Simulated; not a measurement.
## Geometry relaxation, with input and output: MoSe$_{2}$ (part 1 of 3)

- system: MoSe$_{2}$ (slab, 12 atoms in the cell)
- method: DFT PBE, scalar-relativistic, plane waves, PAW, spin-polarised

The structure derives from an entry of the Crystallography Open Database. The input holds or restrains some coordinates. Forces given for the steps count only the free coordinates. It belongs to a series of runs on one base structure; here: clean surface, atoms relaxed.

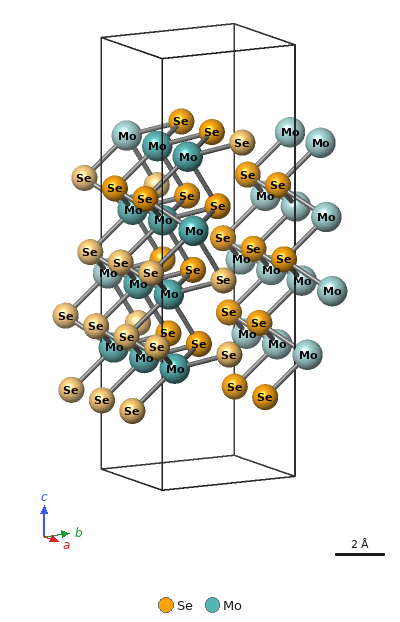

**Figure 1.** The structure as given in the input (ball-and-stick view of the 2 × 1 repeat of the cell, with the vacuum cut short, seen slightly off an axis; neighbours outside the cell are drawn fainter). An atom can appear more than once, as a periodic image.

The input:
```yaml
crystal:
  lattice:
    - [3.29200189, 0.0, 0.0]
    - [-1.64600095, 6.53348317, 0.0]
    - [0.0, 0.0, 30.8133841167]
  atoms:
    - { symbol: Se, position: [0.89933973, 0.79867946, 0.3245342985] }
    - { symbol: Mo, position: [0.04236248, 0.08472496, 0.3779627713], spin: 1.0 }
    - { symbol: Se, position: [0.67529627, 0.35059254, 0.4008476142] }
    - { symbol: Se, position: [0.43107488, 0.86214977, 0.416073661] }
    - { symbol: Mo, position: [0.57409764, 0.14819527, 0.4695021337], spin: 1.0 }
    - { symbol: Se, position: [0.20703142, 0.41406285, 0.4923869766] }
    - { symbol: Se, position: [0.96281004, 0.92562008, 0.5076130234] }
    - { symbol: Mo, position: [0.10583279, 0.21166558, 0.5610414961], spin: 1.0 }
    - { symbol: Se, position: [0.73876658, 0.47753316, 0.583926339] }
    - { symbol: Se, position: [0.49454519, 0.98909038, 0.5991523858] }
    - { symbol: Mo, position: [0.63756794, 0.27513589, 0.6525808585], spin: 1.0 }
    - { symbol: Se, position: [0.27050173, 0.54100346, 0.6754657015] }
basis:
  ecutwfc: 420.0
  fft_grid_basis: typed
kpoints:
  mp_grid: { grid: [8, 4, 1] }
hamiltonian:
  xc: pbe
  pseudopotentials: { kind: paw }
scf:
  occupations: { method: gaussian, width: 0.05 }
output:
  forces: true
  eigenvalues: true
  populations: true
efield:
  axis: 3
  dipole_correction: true
  ramp_width: 0.04
magnetization:
  spin_polarized: true
relax:
  adjacent_minimum: "off"
  f_tol: 0.04
  max_steps: 40
  constraints: [{ sites: [0, 1, 2, 3, 4] }]
```

Run on 4 threads of Arm Neoverse V1, 24 GiB of memory available, shared host.

Launch command:
```bash
dft run input.yaml --threads 4 --pin off --max-ram 8847MiB --backend cpu --events-out ev --progress --plain --runs-dir out
```

What the program printed:
```
Warning: crystal.symmetry: narrowed to the stabiliser of the k-point mesh — unitary ops 2 → 1; excluded 1 operation that carries a point of the 8×4×1 mesh (shift [0, 0, 0]) off the mesh (the run samples exactly the mesh kpoints.mp_grid names, as under crystal.symmetry.detect: false, and its converged state has the mesh's symmetry, not the crystal's; ε∞, the Born charges and the force constants of a linear response (`dielectric:` by the response, `phonons.method: dfpt`) are averaged over those of the crystal's operations that the state keeps within a tolerance, where `mesh_tensors`, `unaveraged_element` or `gamma_mean_max_change_ev_ang2` stands beside them; a row that `dielectric.field_direction` solves alone is averaged likewise, with nothing beside; a Γ-centred mesh of equal divisions is mapped onto itself by every operation and keeps the whole group, as does a half-shifted one under kpoints.further_shifts: images)
Engine: dft, aarch64-unknown-linux-gnu
Pseudopotentials: kind: paw
Pseudopotential: Se, paw, valence charge 16, recommended cutoff 420 eV (normal), Se.paw
Pseudopotential: Mo, paw, valence charge 14, recommended cutoff 420 eV (normal), Mo.paw
Functional definition: PBE
  parameter kappa = 0.804
  parameter beta = 0.06672455060314922
  exchange = pbe_x(kappa = kappa, mu = beta*pi^2/3)
  correlation = pbe_c(beta = beta)
Crystal: 12 atoms, lattice volume = 662.742 Å³
Basis set: ecut = 420 eV, 13023 PW (Γ), exchange–correlation on 48×96×432 points (8 copies of the dense FFT grid, shifted against one another)
Bands: 113, of which v1, the nominal top of the filled ones, is band 92 counted from 1 (91 counted from 0)
Symmetry: 1 space group operations
k-points: 18 of 32 (time reversal used)
Non-local potential: Se, projectors of the file, l = 0: 2, l = 1: 2, l = 2: 3, l = 3: 1
Non-local potential: Mo, projectors of the file, l = 0: 3, l = 1: 2, l = 2: 2, l = 3: 1
PAW form: soft (Blöchl's): semilocal exchange-correlation on the pseudo side does not see the compensation charge
PAW one-centre angular grid: Se, 590 points (default); XC on 64 Gauss nodes
PAW one-centre angular grid: Mo, 590 points (default); XC on 64 Gauss nodes
Initial density: superposition of atomic densities (neutral atoms: chi_scale 0, normalization atom)
Starting moments: Σ|m| = 4 μB on 4 of 12 sites
Initial wavefunctions: pseudopotential atomic-orbital guess
Functional: x = pbe(κ = 0.804, μ = 0.2195149727645171), c = pbe(β = 0.06672455060314922)
SCF iter   1: F=—  HF=-63583.366504 eV  |F-HF|=—  |Δ(HF+E_count)|=         —  Δρ=2.19e-2 (↑2.19e-2 ↓1.66e-2)  dr2=1.62e1  dr2_m=2.50e-1  M=1.563 μB ∫|m|=2.859 μB  β_m=0.49  ethr=3.10e-3  p=-0.000 e·Å  D=-5.77e-8 V/Å  ΔV_dip=0.00 eV  dr2_dipole=1.60e0  V_vac-E_F(+/−)=5.55/5.55 eV  ⟨swp⟩=8.6  Hψ=16560  notcnv=0  defer=27
Mixer restart at iter 1: flushing history
efield: sawtooth ramp at fractional position 0.9800 (placed from the atoms, in the widest stretch of the axis that holds none; the zero of the levels goes with the place), width 0.0400; the density the first Hamiltonian is built on has a dipole p = -0.000 e·Å; the dipole correction subtracts the counter field D = -5.77e-8 V/Å, which shifts the + side's vacuum level by +0.00 eV against the − side's; the planar-averaged density in the ramp window peaks in size at 5.7e-6 e/Å³
preconditioner: auto → LDOS  [metal: Δε(μ)=0.025 eV  Ē_g=8.628 eV  σ=0.050 eV  W_gap=0.27  n_scr=116 (ndim 8)  ℏωp=12.2 eV  f_vac=0.582  D(μ)=6.47/eV (n_scr^D=30)]
spin=Collinear: LDOS preconditioning applied to the charge; magnetization (m = ρ↑ − ρ↓) channel mixes plain (no charge-response kernel on spin).
SCF iter   2: F=—  HF=-63580.420996 eV  |F-HF|=—  |Δ(HF+E_count)|=    2.95e0  Δρ=1.18e-2 (↑1.18e-2 ↓9.64e-3)  dr2=5.30e0  dr2_m=7.99e-2  M=1.530 μB ∫|m|=2.749 μB  β_m=0.44  ethr=3.10e-3  p=0.038 e·Å  D=1.02e-2 V/Å  ΔV_dip=-0.32 eV  dr2_dipole=9.74e-1  V_vac-E_F(+/−)=5.20/5.52 eV  ⟨swp⟩=2.2  Hψ=6105  notcnv=0  defer=525
density mixer auto → msr1: a metal under ldos (density of states about μ 0.74 of a free-electron gas's, 116 screened modes)
SCF iter   3: F=—  HF=-63579.713965 eV  |F-HF|=—  |Δ(HF+E_count)|=   7.07e-1  Δρ=3.49e-3 (↑3.49e-3 ↓3.28e-3)  dr2=3.63e-1  dr2_m=1.02e-2  M=1.396 μB ∫|m|=2.375 μB  β_m=0.54  ethr=2.88e-3  p=0.091 e·Å  D=2.49e-2 V/Å  ΔV_dip=-0.77 eV  dr2_dipole=1.00e-1  V_vac-E_F(+/−)=4.74/5.51 eV  ⟨swp⟩=2.0  Hψ=5221  notcnv=0  defer=525
SCF iter   4: F=—  HF=-63579.816559 eV  |F-HF|=—  |Δ(HF+E_count)|=   1.03e-1  Δρ=1.34e-3 (↑1.34e-3 ↓1.29e-3)  dr2=3.39e-2  dr2_m=6.76e-3  M=1.231 μB ∫|m|=1.989 μB  β_m=0.58  ethr=1.97e-4  p=0.113 e·Å  D=3.08e-2 V/Å  ΔV_dip=-0.95 eV  dr2_dipole=1.00e-2  V_vac-E_F(+/−)=4.55/5.50 eV  ⟨swp⟩=2.8  Hψ=5752  notcnv=0  defer=521
SCF iter   5: F=—  HF=-63579.876592 eV  |F-HF|=—  |Δ(HF+E_count)|=         —  Δρ=2.28e-3 (↑2.28e-3 ↓2.14e-3)  dr2=2.18e-2  dr2_m=2.84e-2  M=0.894 μB ∫|m|=1.376 μB  β_m=0.58  ethr=1.84e-5  p=0.111 e·Å  D=3.04e-2 V/Å  ΔV_dip=-0.94 eV  dr2_dipole=7.65e-3  V_vac-E_F(+/−)=4.57/5.50 eV  ⟨swp⟩=2.0  Hψ=5545  notcnv=0  defer=521
SCF iter   6: F=—  HF=-63579.875752 eV  |F-HF|=—  |Δ(HF+E_count)|=   8.40e-4  Δρ=1.26e-3 (↑1.26e-3 ↓1.26e-3)  dr2=3.58e-3  dr2_m=9.31e-3  M=0.845 μB ∫|m|=1.252 μB  β_m=0.79  ethr=1.18e-5  p=0.110 e·Å  D=3.01e-2 V/Å  ΔV_dip=-0.93 eV  dr2_dipole=7.40e-4  V_vac-E_F(+/−)=4.57/5.50 eV  ⟨swp⟩=2.0  Hψ=5091  notcnv=0  defer=521
SCF iter   7: F=—  HF=-63579.877831 eV  |F-HF|=—  |Δ(HF+E_count)|=   2.08e-3  Δρ=2.58e-4 (↑2.53e-4 ↓2.58e-4)  dr2=4.04e-3  dr2_m=1.82e-4  M=0.805 μB ∫|m|=1.122 μB  β_m=0.67  ethr=1.94e-6  p=0.110 e·Å  D=2.99e-2 V/Å  ΔV_dip=-0.92 eV  dr2_dipole=3.29e-4  V_vac-E_F(+/−)=4.57/5.50 eV  ⟨swp⟩=2.8  Hψ=7727  notcnv=0  defer=521
SCF iter   8: F=—  HF=-63579.877191 eV  |F-HF|=—  |Δ(HF+E_count)|=   6.41e-4  Δρ=1.38e-4 (↑1.38e-4 ↓1.36e-4)  dr2=3.05e-4  dr2_m=8.58e-5  M=0.801 μB ∫|m|=1.109 μB  β_m=0.71  ethr=1.94e-6  p=0.110 e·Å  D=3.02e-2 V/Å  ΔV_dip=-0.93 eV  dr2_dipole=6.45e-5  V_vac-E_F(+/−)=4.57/5.50 eV  ⟨swp⟩=2.1  Hψ=5417  notcnv=0  defer=521
SCF iter   9: F=—  HF=-63579.877294 eV  |F-HF|=—  |Δ(HF+E_count)|=   1.03e-4  Δρ=7.90e-5 (↑6.93e-5 ↓7.90e-5)  dr2=3.89e-5  dr2_m=2.96e-5  M=0.797 μB ∫|m|=1.095 μB  β_m=0.75  ethr=1.66e-7  p=0.111 e·Å  D=3.04e-2 V/Å  ΔV_dip=-0.94 eV  dr2_dipole=5.92e-7  V_vac-E_F(+/−)=4.57/5.51 eV  ⟨swp⟩=2.9  Hψ=6130  notcnv=0  defer=521
SCF iter  10: F=—  HF=-63579.877330 eV  |F-HF|=—  |Δ(HF+E_count)|=   3.63e-5  Δρ=3.96e-5 (↑3.70e-5 ↓3.96e-5)  dr2=1.93e-5  dr2_m=7.72e-6  M=0.793 μB ∫|m|=1.084 μB  β_m=0.77  ethr=2.11e-8  p=0.112 e·Å  D=3.05e-2 V/Å  ΔV_dip=-0.94 eV  dr2_dipole=1.55e-6  V_vac-E_F(+/−)=4.57/5.51 eV  ⟨swp⟩=3.0  Hψ=7835  notcnv=0  defer=521
SCF iter  11: F=—  HF=-63579.877338 eV  |F-HF|=—  |Δ(HF+E_count)|=   7.82e-6  Δρ=1.69e-5 (↑1.29e-5 ↓1.69e-5)  dr2=1.33e-5  dr2_m=7.63e-7  M=0.790 μB ∫|m|=1.077 μB  β_m=0.67  ethr=1.05e-8  p=0.112 e·Å  D=3.06e-2 V/Å  ΔV_dip=-0.94 eV  dr2_dipole=2.54e-6  V_vac-E_F(+/−)=4.57/5.51 eV  ⟨swp⟩=2.3  Hψ=7404  notcnv=0  defer=521
SCF iter  12: F=—  HF=-63579.877337 eV  |F-HF|=—  |Δ(HF+E_count)|=   1.04e-6  Δρ=8.66e-6 (↑6.22e-6 ↓8.66e-6)  dr2=3.40e-6  dr2_m=2.33e-7  M=0.790 μB ∫|m|=1.076 μB  β_m=0.72  ethr=7.24e-9  p=0.112 e·Å  D=3.06e-2 V/Å  ΔV_dip=-0.94 eV  dr2_dipole=1.48e-6  V_vac-E_F(+/−)=4.57/5.51 eV  ⟨swp⟩=13.6  Hψ=19384  notcnv=0
SCF iter  13: F=-63579.877338 eV  HF=-63579.877338 eV  |F-HF|=1.47e-7  |Δ(HF+E_count)|=   5.48e-7  Δρ=2.75e-6 (↑2.75e-6 ↓2.47e-6)  dr2=1.39e-7  dr2_m=2.60e-8  M=0.790 μB ∫|m|=1.075 μB  ethr=1.85e-9  p=0.112 e·Å  D=3.06e-2 V/Å  ΔV_dip=-0.94 eV  dr2_dipole=1.28e-8  V_vac-E_F(+/−)=4.57/5.51 eV  ⟨swp⟩=5.1  Hψ=9106  notcnv=0
SCF 1 converged in 13 iterations: F = -63579.877338 eV  dr2 = 1.39e-7
  greatest PAW one-centre occupation: 1.000 electrons in one spin orbital (limit 2), on the Se atom at site 3 (counted from 0), in its partial waves of l = 2
relax step   1: F+E_penalty+E_count = -63579.87733771 eV  Δ(F+E_penalty+E_count) = +0.000e0 eV  max|allowed force component| = 1.973e0 eV/Å  Δτ_max = 0.0000 Å  (13 SCF iters, dr2 threshold 4.00e-5 eV, accepted)
Initial density: handed on by an earlier stage of this run
Starting moments: Σ|m| = 4 μB on 4 of 12 sites; this step starts from the density that it was given
Initial wavefunctions: those handed on with the density
iter 1 solved again at ethr=1.37e-4 eV; its pass at ethr=3.10e-3 eV (dr2=2.53e-1 eV) is discarded
```
